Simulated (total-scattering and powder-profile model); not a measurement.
# Preferred orientation in the powder pattern of KAlCl₄

KAlCl₄ in the monoclinic space group P2₁; a = 7.183 Å, b = 10.481 Å, c = 9.273 Å and β = 93.1°. The lines were simulated for Cu Kα₁ and Kα₂ radiation, once for crystallites that point in all directions alike and once for a sample with a preferred orientation. Lines that stand closer than their width are drawn as one, and each pattern is scaled to its own strongest.

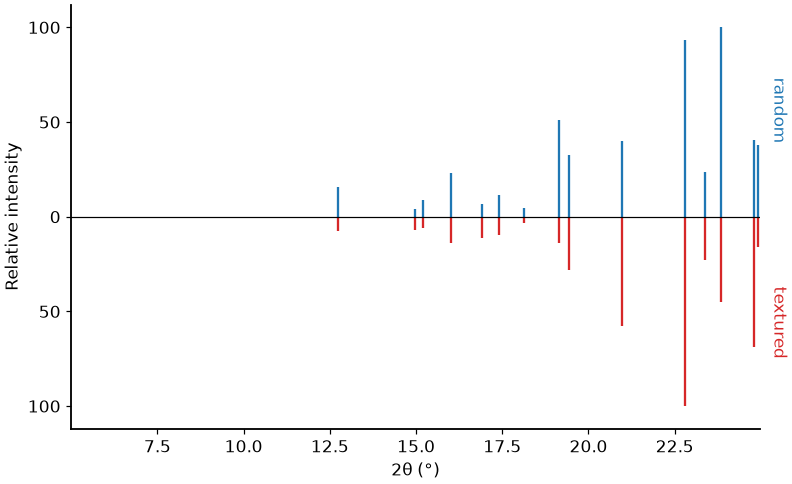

The clearest sign is the peak at 23.8°, (112̄): 100 % of the strongest in the random powder, 45 % in the textured one. The texture follows the March–Dollase function with parameter 1.5, over 1: crystallites lie mostly with (001) planes standing on the sample's surface, as needles do, and reflections of planes near to (001) lose. Positions don't change, so such a pattern still fits the lattice but not the intensities that the structure alone would give.
